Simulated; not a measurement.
# Collinear magnetic orders of FeGe2

A self-consistent run ends on one state, which hangs on the start. Several orders of FeGe2 are therefore started and their energies compared.

Method: PBE; plane-wave spin-polarised DFT, collinear, default PAW files, self-consistent single point.

**Measured values to reproduce.**

“Frustration-induced diffusive scattering anomaly and dimension change in rm FeGe2” (2021, arxiv:2108.06882) quotes from earlier work for FeGe2, tetragonal Al2Cu type (bulk crystal): moment (ordered moment per Fe atom, in the basal plane) 1.2 μB [literature value quoted in the introduction; measurement temperature not given, exact …].

In doubt: warnings of the run leave room for a lower electronic state (step 5), so energies may not be the lowest and differences between runs may mislead.

**1. Starting point**

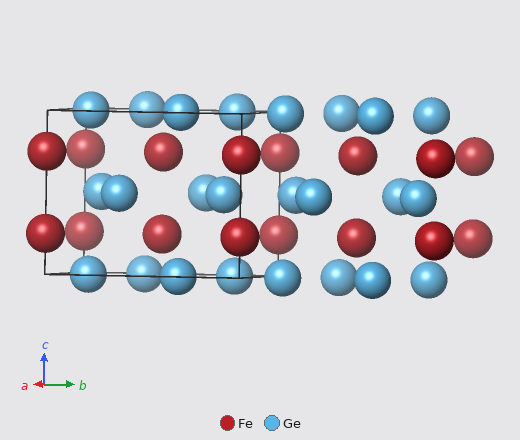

The cell as given, slightly off an axis (iron red, germanium blue). 1×2×1 cells are drawn. This picture shows the conventional cell, with its axes. Some periodic images of atoms are drawn too.

**2. Run 1 (ferro ++)**

A self-consistent run from these starting moments shows which magnetic state they lead to.

All moments start parallel, the simplest order.

input.yaml

```yaml
crystal:
  lattice:
    - [-2.9595565636, 2.9595565636, 2.45140301]
    - [2.9595565636, -2.9595565636, 2.45140301]
    - [2.9595565636, 2.9595565636, -2.45140301]
  atoms:
    - { symbol: Fe, position: [0.75, 0.75, 0.0], spin: 2.8 }
    - { symbol: Fe, position: [0.25, 0.25, 0.0], spin: 2.8 }
    - { symbol: Ge, position: [0.15489261, 0.65489261, 0.80978522] }
    - { symbol: Ge, position: [0.34510739, 0.15489261, 0.5] }
    - { symbol: Ge, position: [0.65489261, 0.84510739, 0.5] }
    - { symbol: Ge, position: [0.84510739, 0.34510739, 0.19021478] }
magnetization:
  spin_polarized: true
kpoints:
  mp_grid: { grid: [10, 10, 10] }
hamiltonian:
  xc: pbe
scf:
  occupations: { method: fermi_dirac, width: 0.05 }
  lower_state_search: "off"
checkpoint:
  write: ground.run
  compress: false
  write_wavefunctions: false
  write_every: 100000
```

The run is started by

```
dft run input.yaml --threads 4 --pin off --max-ram 8192MiB --backend cpu --events-out ev --progress --plain --runs-dir out
```

Numbers of over 12 decimals in the logs are rounded to 6 here.

Output:

```text
Engine: dft, aarch64-unknown-linux-gnu
Pseudopotentials: kind: paw
Pseudopotential: Fe, paw, valence charge 16, recommended cutoff 420 eV (normal), Fe.paw
Pseudopotential: Ge, paw, valence charge 14, recommended cutoff 420 eV (normal), Ge.paw
Functional definition: PBE
  parameter kappa = 0.804
  parameter beta = 0.066725
  exchange = pbe_x(kappa = kappa, mu = beta*pi^2/3)
  correlation = pbe_c(beta = beta)
Crystal: 6 atoms, lattice volume = 85.887 Å³
Basis set: ecut = 420 eV, 1657 PW (Γ)
Bands: 57, of which v1, the nominal top of the filled ones, is band 44 counted from 1 (43 counted from 0)
Symmetry: 16 space group operations
Space group: I4/mcm (ITA 140), of the structure as read, at distance tolerance 4.4e-5 Å
Magnetic group: BNS 140.541 (UNI 1201), of the structure as read, at distance tolerance 4.4e-5 Å
k-points: 102 of 1000
Non-local potential: Fe, projectors of the file, l = 0: 3, l = 1: 2, l = 2: 3, l = 3: 1
Non-local potential: Ge, projectors of the file, l = 0: 2, l = 1: 2, l = 2: 3, l = 3: 1
PAW form: soft (Blöchl's): semilocal exchange-correlation on the pseudo side does not see the compensation charge
PAW one-centre angular grid: Fe, 590 points (default); XC on 64 Gauss nodes
PAW one-centre angular grid: Ge, 590 points (default); XC on 64 Gauss nodes
Initial density: superposition of atomic densities (chi_scale 0.1, normalization cell)
Starting moments: Σ|m| = 5.6 μB on 2 of 6 sites
Initial wavefunctions: pseudopotential atomic-orbital guess
Functional: x = pbe(κ = 0.804, μ = 0.219515), c = pbe(β = 0.066725)
SCF iter   1: F=—  HF=-26143.147718 eV  |F-HF|=—  |Δ(HF+E_count)|=         —  Δρ=1.30e-1 (↑2.78e-2 ↓1.30e-1)  dr2=2.31e1  dr2_m=3.80e0  M=2.547 μB ∫|m|=3.106 μB  β_m=0.30  ethr=3.10e-3  ⟨swp⟩=5.3  Hψ=36711  notcnv=0  defer=66
preconditioner: auto → Kerker (q_TF=auto, 2.739 Å⁻¹)  [metal: Δε(μ)=0.005 eV  Ē_g=19.245 eV  σ=0.050 eV  W_gap=0.02  n_scr=34 (ndim 8)  ℏωp=34.0 eV  f_vac=0.000  D(μ)=4.28/eV (n_scr^D=46)]
spin=Collinear: Kerker preconditioning applied to the charge; magnetization (m = ρ↑ − ρ↓) channel mixes plain (no charge-response kernel on spin).
SCF iter   2: F=—  HF=-26141.845047 eV  |F-HF|=—  |Δ(HF+E_count)|=    1.30e0  Δρ=7.33e-2 (↑7.33e-2 ↓2.53e-2)  dr2=3.39e0  dr2_m=9.72e-1  M=3.072 μB ∫|m|=3.828 μB  β_m=0.30  ethr=3.10e-3  ⟨swp⟩=3.0  Hψ=25362  notcnv=0  defer=771
SCF iter   3: F=—  HF=-26141.532816 eV  |F-HF|=—  |Δ(HF+E_count)|=   3.12e-1  Δρ=3.54e-2 (↑3.38e-2 ↓3.54e-2)  dr2=1.94e0  dr2_m=7.31e-1  M=2.830 μB ∫|m|=3.556 μB  β_m=0.30  ethr=3.10e-3  ⟨swp⟩=2.1  Hψ=17189  notcnv=0  defer=684
SCF iter   4: F=—  HF=-26141.195792 eV  |F-HF|=—  |Δ(HF+E_count)|=   3.37e-1  Δρ=2.04e-2 (↑2.04e-2 ↓1.21e-2)  dr2=1.76e-1  dr2_m=1.86e-1  M=2.994 μB ∫|m|=3.780 μB  β_m=1.00  ethr=2.20e-3  ⟨swp⟩=2.3  Hψ=18224  notcnv=0  defer=684
SCF iter   5: F=—  HF=-26141.225868 eV  |F-HF|=—  |Δ(HF+E_count)|=   3.01e-2  Δρ=6.50e-3 (↑6.50e-3 ↓3.76e-3)  dr2=3.43e-2  dr2_m=1.31e-2  M=2.846 μB ∫|m|=3.686 μB  β_m=0.30  ethr=2.01e-4  ⟨swp⟩=2.1  Hψ=16315  notcnv=0  defer=650
SCF iter   6: F=—  HF=-26141.225137 eV  |F-HF|=—  |Δ(HF+E_count)|=   7.31e-4  Δρ=5.54e-3 (↑5.25e-3 ↓5.54e-3)  dr2=1.91e-3  dr2_m=2.19e-2  M=2.784 μB ∫|m|=3.604 μB  β_m=0.30  ethr=3.89e-5  ⟨swp⟩=2.6  Hψ=20789  notcnv=0  defer=650
Mixer restart at iter 6: flushing history
spin-set hold released at iteration 6 (site moments contracting): the magnetisation degrees of freedom join the quasi-Newton model from the next iteration; the mixer history was flushed
SCF iter   7: F=—  HF=-26141.235241 eV  |F-HF|=—  |Δ(HF+E_count)|=   1.01e-2  Δρ=6.44e-3 (↑4.99e-3 ↓6.44e-3)  dr2=2.26e-3  dr2_m=2.52e-2  M=2.738 μB ∫|m|=3.537 μB  β_m=0.48  ethr=2.17e-6  ⟨swp⟩=2.0  Hψ=19875  notcnv=0  defer=650
SCF iter   8: F=—  HF=-26141.264472 eV  |F-HF|=—  |Δ(HF+E_count)|=   2.92e-2  Δρ=8.58e-3 (↑8.58e-3 ↓8.06e-4)  dr2=5.49e-2  dr2_m=1.46e-2  M=2.616 μB ∫|m|=3.341 μB  β_m=0.60  ethr=2.17e-6  ⟨swp⟩=2.5  Hψ=22309  notcnv=0  defer=650
SCF iter   9: F=—  HF=-26141.269772 eV  |F-HF|=—  |Δ(HF+E_count)|=   5.30e-3  Δρ=6.37e-3 (↑5.68e-4 ↓6.37e-3)  dr2=4.30e-2  dr2_m=7.63e-3  M=2.462 μB ∫|m|=3.113 μB  β_m=0.63  ethr=2.17e-6  ⟨swp⟩=2.5  Hψ=22818  notcnv=0  defer=650
SCF iter  10: F=—  HF=-26141.267133 eV  |F-HF|=—  |Δ(HF+E_count)|=   2.64e-3  Δρ=1.53e-3 (↑7.30e-4 ↓1.53e-3)  dr2=1.14e-3  dr2_m=8.68e-4  M=2.456 μB ∫|m|=3.090 μB  β_m=0.60  ethr=2.17e-6  ⟨swp⟩=2.1  Hψ=23633  notcnv=0  defer=596
SCF iter  11: F=—  HF=-26141.266612 eV  |F-HF|=—  |Δ(HF+E_count)|=   5.21e-4  Δρ=4.98e-4 (↑4.98e-4 ↓2.18e-4)  dr2=7.10e-5  dr2_m=8.67e-5  M=2.452 μB ∫|m|=3.080 μB  β_m=0.78  ethr=1.30e-6  ⟨swp⟩=2.0  Hψ=18496  notcnv=0  defer=596
SCF iter  12: F=—  HF=-26141.266617 eV  |F-HF|=—  |Δ(HF+E_count)|=   4.78e-6  Δρ=9.91e-5 (↑9.89e-5 ↓9.91e-5)  dr2=4.83e-6  dr2_m=6.76e-6  M=2.446 μB ∫|m|=3.071 μB  β_m=0.89  ethr=8.07e-8  ⟨swp⟩=2.0  Hψ=17775  notcnv=0  defer=596
SCF iter  13: F=—  HF=-26141.266620 eV  |F-HF|=—  |Δ(HF+E_count)|=   3.54e-6  Δρ=9.36e-5 (↑5.76e-5 ↓9.36e-5)  dr2=2.13e-5  dr2_m=3.48e-7  M=2.444 μB ∫|m|=3.067 μB  β_m=0.89  ethr=5.49e-9  ⟨swp⟩=2.0  Hψ=20106  notcnv=0  defer=596
SCF iter  14: F=—  HF=-26141.266619 eV  |F-HF|=—  |Δ(HF+E_count)|=   1.64e-6  Δρ=1.74e-5 (↑1.74e-5 ↓1.32e-5)  dr2=8.40e-7  dr2_m=8.47e-9  M=2.444 μB ∫|m|=3.067 μB  β_m=0.74  ethr=5.49e-9  ⟨swp⟩=2.0  Hψ=12672  notcnv=0  defer=596
iter 15 met the thresholds in force, and the SCF goes on: an eigenvalue changes by 0.87 meV, over its tolerance of 0.50 meV (output.eigenvalues, Limitations)
SCF iter  15: F=-26141.266619 eV  HF=-26141.266619 eV  |F-HF|=3.43e-8  |Δ(HF+E_count)|=   8.09e-8  Δρ=5.48e-6 (↑3.02e-6 ↓5.48e-6)  dr2=5.05e-8  dr2_m=2.02e-9  M=2.444 μB ∫|m|=3.067 μB  β_m=0.87  ethr=1.14e-10  ⟨swp⟩=2.0  Hψ=31179  notcnv=0
SCF iter  16: F=-26141.266619 eV  HF=-26141.266619 eV  |F-HF|=1.20e-10  |Δ(HF+E_count)|=   1.15e-9  Δρ=1.16e-6 (↑6.40e-7 ↓1.16e-6)  dr2=9.84e-10  dr2_m=4.69e-10  M=2.444 μB ∫|m|=3.067 μB  ethr=5.74e-11  ⟨swp⟩=1.0  Hψ=24140  notcnv=0
SCF 1 converged in 16 iterations: F = -26141.266619 eV  dr2 = 9.84e-10
  greatest PAW one-centre occupation: 1.001 electrons in one spin orbital (limit 2), on the Fe atom at site 1 (counted from 0), in its partial waves of l = 1
SCF converged after 16 iterations
an eigenvalue changed by more than its tolerance at an iteration that met the thresholds in force, so the SCF went on 1 time: the last check found none over its tolerance
Magnetization: 2.4440 μB (45.2220 up, 42.7780 down)
Absolute magnetization: 3.0693 μB (∫|ρ↑−ρ↓|, with the PAW one-centre terms)
Spin contamination: 0.1181 ħ² per cell (⟨S²⟩ above its minimum at these occupations)
Per-site moments (μB) at R_I (Å): [(1.350384, 1.011203741625), (1.350384, 1.011203741625), (-0.040589, 1.052939), (-0.040589, 1.052939), (-0.040589, 1.052939), (-0.040589, 1.052939)]
Free energy (F): -26141.266619 eV
Harris-Foulkes:  -26141.266619 eV  (|F-HF|=1.20e-10)
Internal energy: -26141.243071 eV  (E = F + TS)
E sigma→0 (E₀):  -26141.254845 eV
Entropy (-TS):   -0.023548 eV (-3.925 meV/atom)
Fermi energy:    15.155470 eV
--- Per-component energies (eV) ---
  E_band       = -771.535044
  E_kinetic    = 1156.683680
  E_local      = -12701.292905  (includes V_loc(G=0)·N_el)
  E_nonlocal   = 2106.292272
  E_hartree    = 5539.292426
  E_xc         = -542.165353
  E_vxc        = -567.756693  (∫ρ·V_xc dr)
  E_paw        = -10809.231436  (= ΣΔE_a)
  E_vpaw       = -1844.049622  (= ΣTr[D̂ρ^β])
  E_aug_tail   = 0.002564  (compensation charges beyond the density's cutoff)
  E_ewald      = -10890.824319
  E_smearing   = -0.023548  (= −TS)
  E_closure    = -0.000000  (closes the sum)
  Σ components = -26141.266619   (vs F -26141.266619, Δ=0.00e0)
```

It took 29 s on 4 threads of Arm Neoverse V1, shared host; peak memory 0.91 GiB; 1.9 min of CPU time.

Reading the cycles: dr2 is the Hartree energy of the density residual (eV), the measure of convergence; HF is the Harris–Foulkes estimate of the energy, which meets the free energy F at convergence.

Site moment by atom:

```
atom  site moment (μB)
 Fe1              1.35
 Fe2              1.35
 Ge3             -0.04
 Ge4             -0.04
 Ge5             -0.04
 Ge6             -0.04
```

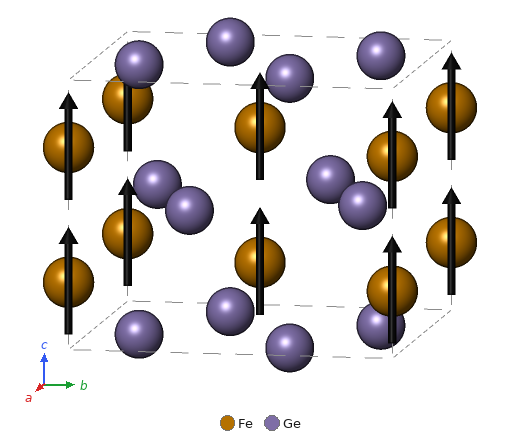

Site moment as arrows, the longest 1.35 μB. Up and down stand for the sign. Arrows give size and sign along the axis of quantisation, drawn up and down the page. Some periodic images of atoms are drawn too.

The run ends ferromagnetic, with moments up to 1.35 μB.

**3. Run 2 (antiferro q=(1/2,1/2,1/2) +−+−)**

Wavevectors q are in fractions of the reciprocal vectors of the first cell as typed.

Now an order with opposed moments, at the same cutoff and smearing.

The cell is doubled to 12 atoms to hold this order.

input.yaml, the sections that differ from step 2:

```yaml
crystal:
  lattice:
    - [-5.9191131272, 5.9191131272, 4.90280602]
    - [0.0, 0.0, 4.90280602]
    - [0.0, 5.9191131272, 0.0]
  atoms:
    - { symbol: Fe, position: [0.0, 0.75, 0.0], spin: 2.8 }
    - { symbol: Fe, position: [0.5, 0.75, 0.0], spin: -2.8 }
    - { symbol: Fe, position: [0.0, 0.25, 0.0], spin: 2.8 }
    - { symbol: Fe, position: [0.5, 0.25, 0.0], spin: -2.8 }
    - { symbol: Ge, position: [0.34510739, 0.65489261, 0.80978522] }
    - { symbol: Ge, position: [0.84510739, 0.65489261, 0.80978522] }
    - { symbol: Ge, position: [0.84510739, 0.15489261, 0.5] }
    - { symbol: Ge, position: [0.34510739, 0.15489261, 0.5] }
    - { symbol: Ge, position: [0.65489261, 0.84510739, 0.5] }
    - { symbol: Ge, position: [0.15489261, 0.84510739, 0.5] }
    - { symbol: Ge, position: [0.15489261, 0.34510739, 0.19021478] }
    - { symbol: Ge, position: [0.65489261, 0.34510739, 0.19021478] }
kpoints:
  mp_grid: { grid: [5, 10, 10] }
# magnetization, hamiltonian, scf, checkpoint: as in step 2
```

Output:

```text
[...]
Crystal: 12 atoms, lattice volume = 171.774 Å³
Basis set: ecut = 420 eV, 3357 PW (Γ)
Bands: 113, of which v1, the nominal top of the filled ones, is band 88 counted from 1 (87 counted from 0)
Symmetry: 16 space group operations
[...]
k-points: 63 of 500
[...]
Starting moments: Σ|m| = 11.2 μB on 4 of 12 sites
Starting magnetic order: antiferromagnet; a translation exchanges its spin sublattices: spin-degenerate at every k-point
[...]
SCF iter   1: F=—  HF=-52286.444209 eV  |F-HF|=—  |Δ(HF+E_count)|=         —  Δρ=9.22e-2 (↑9.22e-2 ↓9.22e-2)  dr2=4.55e1  dr2_m=7.26e0  M=0.000 μB ∫|m|=6.256 μB  β_m=0.30  ethr=3.10e-3  ⟨swp⟩=4.3  Hψ=21492  notcnv=0  defer=208
[...]
SCF iter  14: F=-52282.629748 eV  HF=-52282.629748 eV  |F-HF|=9.82e-8  |Δ(HF+E_count)|=   3.02e-6  Δρ=2.96e-6 (↑2.96e-6 ↓2.96e-6)  dr2=7.34e-8  dr2_m=2.74e-9  M=0.000 μB ∫|m|=6.770 μB  ethr=5.68e-11  ⟨swp⟩=2.0  Hψ=19286  notcnv=0
SCF 1 converged in 14 iterations: F = -52282.629748 eV  dr2 = 7.34e-8
[...]
SCF converged after 14 iterations
Magnetization: 0.0000 μB (88.0000 up, 88.0000 down)
Absolute magnetization: 6.7813 μB (∫|ρ↑−ρ↓|, with the PAW one-centre terms)
[...]
Per-site moments (μB) at R_I (Å): [(1.520130, 1.011203741625), (-1.520130, 1.011203741625), (1.520130, 1.011203741625), (-1.520130, 1.011203741625), (1.6342864282062162e-16, 1.052939), (2.0827336452802357e-16, 1.052939), (3.955680107657044e-17, 1.052939), (-1.650846271364005e-17, 1.052939), (-1.549994333663788e-17, 1.052939), (1.7312463493036093e-17, 1.052939), (1.6283208382269774e-16, 1.052939), (-2.258812578889393e-16, 1.052939)]
Free energy (F): -52282.629748 eV
[...]
Internal energy: -52282.601419 eV  (E = F + TS)
E sigma→0 (E₀):  -52282.615583 eV
Entropy (-TS):   -0.028328 eV (-2.361 meV/atom)
Fermi energy:    15.142273 eV
[...]
```

Wall time 32 s (4 threads); peak memory 1.7 GiB; 2.1 min of CPU time.

Site moment by atom:

```
atom  site moment (μB)
 Fe1              1.52
 Fe2             -1.52
 Fe3              1.52
 Fe4             -1.52
 Ge5              0.00
 Ge6              0.00
 Ge7              0.00
 Ge8              0.00
 Ge9              0.00
Ge10              0.00
Ge11              0.00
Ge12              0.00
```

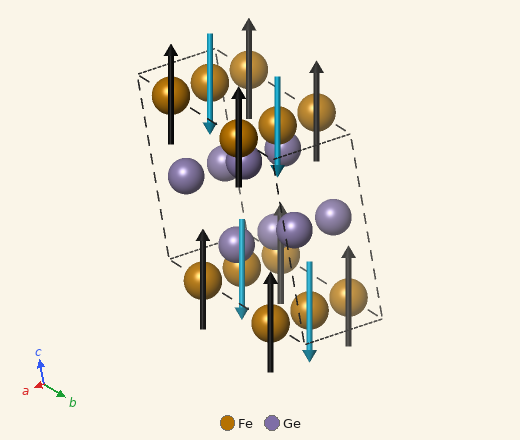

Site moment as arrows, the longest 1.52 μB. Up and down stand for the sign. Arrows give size and sign along the axis of quantisation, drawn up and down the page. The two directions have two colours. Some periodic images of atoms are drawn too.

The run ends antiferromagnetic, with moments up to 1.52 μB, 8.04 meV an atom below the first run in free energy.

**4. Run 3 (antiferro q=(0,0,1/2) +−−+)**

The density is converged from the given moments; the state reached depends on that start.

The cell is doubled to 12 atoms to hold this order.

This run holds the same structure in another cell (a 9.701 → 4.850 Å, b 4.903 → 4.850 Å, c 5.919 → 9.701 Å, α 90.0 → 104.8°, β 52.4 → 104.8°, γ 59.6 → 119.3°).

input.yaml

```yaml
crystal:
  lattice:
    - [-2.9595565636, 2.9595565636, 2.45140301]
    - [2.9595565636, -2.9595565636, 2.45140301]
    - [5.9191131272, 5.9191131272, -4.90280602]
  atoms:
    - { symbol: Fe, position: [0.75, 0.75, 0.0], spin: 2.8 }
    - { symbol: Fe, position: [0.75, 0.75, 0.5], spin: -2.8 }
    - { symbol: Fe, position: [0.25, 0.25, 0.0], spin: -2.8 }
    - { symbol: Fe, position: [0.25, 0.25, 0.5], spin: 2.8 }
    - { symbol: Ge, position: [0.15489261, 0.65489261, 0.40489261] }
    - { symbol: Ge, position: [0.15489261, 0.65489261, 0.90489261] }
    - { symbol: Ge, position: [0.34510739, 0.15489261, 0.25] }
    - { symbol: Ge, position: [0.34510739, 0.15489261, 0.75] }
    - { symbol: Ge, position: [0.65489261, 0.84510739, 0.25] }
    - { symbol: Ge, position: [0.65489261, 0.84510739, 0.75] }
    - { symbol: Ge, position: [0.84510739, 0.34510739, 0.09510739] }
    - { symbol: Ge, position: [0.84510739, 0.34510739, 0.59510739] }
magnetization:
  spin_polarized: true
kpoints:
  mp_grid: { grid: [10, 10, 5] }
hamiltonian:
  xc: pbe
scf:
  occupations: { method: fermi_dirac, width: 0.05 }
  lower_state_search: "off"
checkpoint:
  write: ground.run
  compress: false
  write_wavefunctions: false
  write_every: 100000
```

Output:

```text
[...]
Crystal: 12 atoms, lattice volume = 171.774 Å³
Basis set: ecut = 420 eV, 3339 PW (Γ)
Bands: 113, of which v1, the nominal top of the filled ones, is band 88 counted from 1 (87 counted from 0)
Symmetry: 8 space group operations
[...]
k-points: 93 of 500
[...]
Starting moments: Σ|m| = 11.2 μB on 4 of 12 sites
[...]
Free energy (F): -52281.828164 eV
[...]
Internal energy: -52281.687712 eV  (E = F + TS)
E sigma→0 (E₀):  -52281.757938 eV
Entropy (-TS):   -0.140452 eV (-11.704 meV/atom)
Fermi energy:    15.016165 eV
[...]
[key lines of the parts left out:]
SCF converged after 23 iterations
Magnetization: 0.0000 μB (88.0000 up, 88.0000 down)
```

Run time: 59 s. Hardware: 4 threads; peak memory 2.2 GiB; 3.9 min of CPU time.

Site moment by atom:

```
atom  site moment (μB)
 Fe1             0.335
 Fe2            -0.335
 Fe3            -0.335
 Fe4             0.335
 Ge5             0.000
 Ge6             0.000
 Ge7             0.000
 Ge8             0.000
 Ge9             0.000
Ge10             0.000
Ge11             0.000
Ge12             0.000
```

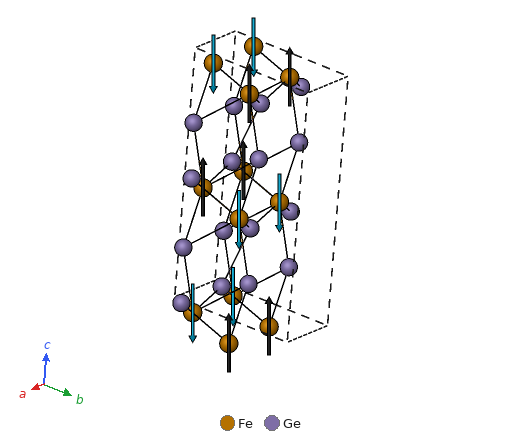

Site moment as arrows, the longest 0.335 μB. Up and down stand for the sign. Arrows give size and sign along the axis of quantisation, drawn up and down the page. The two directions have two colours. 2×1×1 cells are drawn. Some periodic images of atoms are drawn too.

The run ends antiferromagnetic, with moments up to 0.335 μB, 58.8 meV an atom above the first run in free energy.

**5. Order 4, typed as antiferro +−**

input.yaml, the sections that differ from step 4:

```yaml
crystal:
  lattice:
    - [-2.9595565636, 2.9595565636, 2.45140301]
    - [2.9595565636, -2.9595565636, 2.45140301]
    - [2.9595565636, 2.9595565636, -2.45140301]
  atoms:
    - { symbol: Fe, position: [0.75, 0.75, 0.0], spin: 2.8 }
    - { symbol: Fe, position: [0.25, 0.25, 0.0], spin: -2.8 }
    - { symbol: Ge, position: [0.15489261, 0.65489261, 0.80978522] }
    - { symbol: Ge, position: [0.34510739, 0.15489261, 0.5] }
    - { symbol: Ge, position: [0.65489261, 0.84510739, 0.5] }
    - { symbol: Ge, position: [0.84510739, 0.34510739, 0.19021478] }
kpoints:
  mp_grid: { grid: [10, 10, 10] }
# magnetization, hamiltonian, scf, checkpoint: as in step 4
```

Output:

```text
[...]
Crystal: 6 atoms, lattice volume = 85.887 Å³
Basis set: ecut = 420 eV, 1657 PW (Γ)
Bands: 57, of which v1, the nominal top of the filled ones, is band 44 counted from 1 (43 counted from 0)
Symmetry: 8 space group operations
[...]
k-points: 102 of 1000 (time reversal used)
[...]
Starting moments: Σ|m| = 5.6 μB on 2 of 6 sites
[...]
Per-site moments (μB) at R_I (Å): [(1.097396, 1.011203741625), (-1.097393, 1.011203741625), (-1.5717806772545064e-7, 1.052939), (-1.5717806776481827e-7, 1.052939), (-1.5717806769749241e-7, 1.052939), (-1.5717806750807904e-7, 1.052939)]
Free energy (F): -26140.950016 eV
[...]
Internal energy: -26140.902095 eV  (E = F + TS)
E sigma→0 (E₀):  -26140.926056 eV
Entropy (-TS):   -0.047921 eV (-7.987 meV/atom)
Fermi energy:    15.035769 eV
[...]
[key lines of the parts left out:]
SCF converged after 23 iterations
Magnetization: 0.0000 μB (44.0000 up, 44.0000 down)
```

Run time: 61 s. Hardware: 4 threads; peak memory 0.91 GiB.

The run ends antiferromagnetic, with moments up to 1.10 μB, 52.8 meV an atom above the first run in free energy.

[end of part 1 of 2]

[Logs and program files are shortened in this print: banners, set-up blocks, solver, clock and traceback lines can be left out without a mark of their own.]

[Logs are printed without paths, hosts, clocks, repeated set-up lines and the standing remarks that a program may print on its own settings, such as how far it seeks lower states.]

[Hosts, paths, dates, database ids (printed as entryN), source tags and the programs' standing remarks are cut or masked in the printed files.]

[Where a cell is said to come from a database of computed structures, the database is the Materials Project.]
